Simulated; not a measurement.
Related calculations, starting from CsPbCl3 (Pm-3m).

```
Cs Pb Cl
1.0
     5.60500    0.00000    0.00000
     0.00000    5.60500    0.00000
     0.00000    0.00000    5.60500
Cs Pb Cl
1 1 3
Direct
  0.00000 0.00000 0.00000
  0.50000 0.50000 0.50000
  0.50000 0.50000 0.00000
  0.00000 0.50000 0.50000
  0.50000 0.00000 0.50000
```

The cell and positions come from the Crystallography Open Database and are kept as given unless a step says otherwise. Spin-orbit coupling is left out unless a run names it. PAW set soft_2, made with PBE.

Gaps on one mesh (4×4×4 mesh, 734 empty bands, screening to 150 eV) as the start is changed. Program: an electronic-structure code.

| run | exact-exchange fraction | start gap (eV) | G0W0 gap (eV) |
| --- | --- | --- | --- |
| PBE | 0 | 1.926 | 3.171 |
| PBE with 5 % screened exact exchange | 0.05 | 2.056 | 3.258 |
| PBE with 35 % screened exact exchange | 0.35 | 2.884 | 3.756 |
| PBE with 50 % screened exact exchange | 0.5 | 3.326 | 3.988 |
| PBE with 90 % screened exact exchange | 0.9 | 4.568 | 4.556 |

Q: Fit the last column against the exact-exchange fraction by a straight line and predict the withheld run, PBE with 20 % screened exact exchange (exact-exchange fraction = 0.2). How good is the prediction?

Least squares: the means are x = 0.36 and y = 3.746 eV; Σ(x − x̄)(y − ȳ) = 0.8295 and Σ(x − x̄)² = 0.537, so the slope is 1.545.

G0W0: 3.190 +1.5448 x eV, with an r.m.s. residual of 0.022 eV. It predicts 3.499 eV; the run gave 3.512 eV, a miss of +0.013 eV, 1 % of the range of the series. The prediction is good.

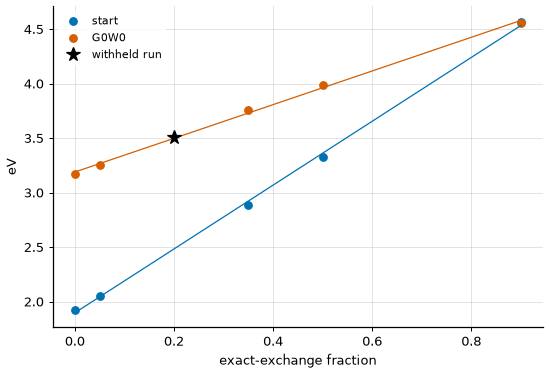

The fit and the withheld run.

The start's gap rises by 2.93 eV per unit and the G0W0 gap by 1.54 eV, 53 % of it: G0W0 removes part of the dependence on its start, not all.

Limits: not at the basis limit; no spin-orbit coupling.

Measured cost of this study's runs, whether or not they are used above (G0W0, CsPbCl3, 5 atoms, k-mesh 4×4×4, cutoff 420 eV, 734 empty bands, screening cutoff 150 eV, contour deformation), all on 1 × NVIDIA H100 80GB HBM3 (shared by up to 6 runs) with 3 threads of AMD EPYC 7R13 (Zen 3), shared host:

| level | runs | wall time |
| --- | --- | --- |
| PBE | 1 | 24 s |
| screened hybrid | 5 | 59 to 83 s each |

[Paths, hosts, dates, memory and timing lines, banners, echoed tables and standing remarks are left out of the program output.]

[Logs are printed without paths, hosts, clocks, repeated set-up lines and the standing remarks that a program may print on its own settings, such as how far it seeks lower states.]

[Runs of the session that timed out or met a known fault of the program may be left out.]

[Cells called generated may have been cut or substituted from an entry of the Crystallography Open Database or the Materials Project.]

[Hosts, paths, dates, database ids (printed as entryN), source tags and the programs' standing remarks are cut or masked in the printed files.]
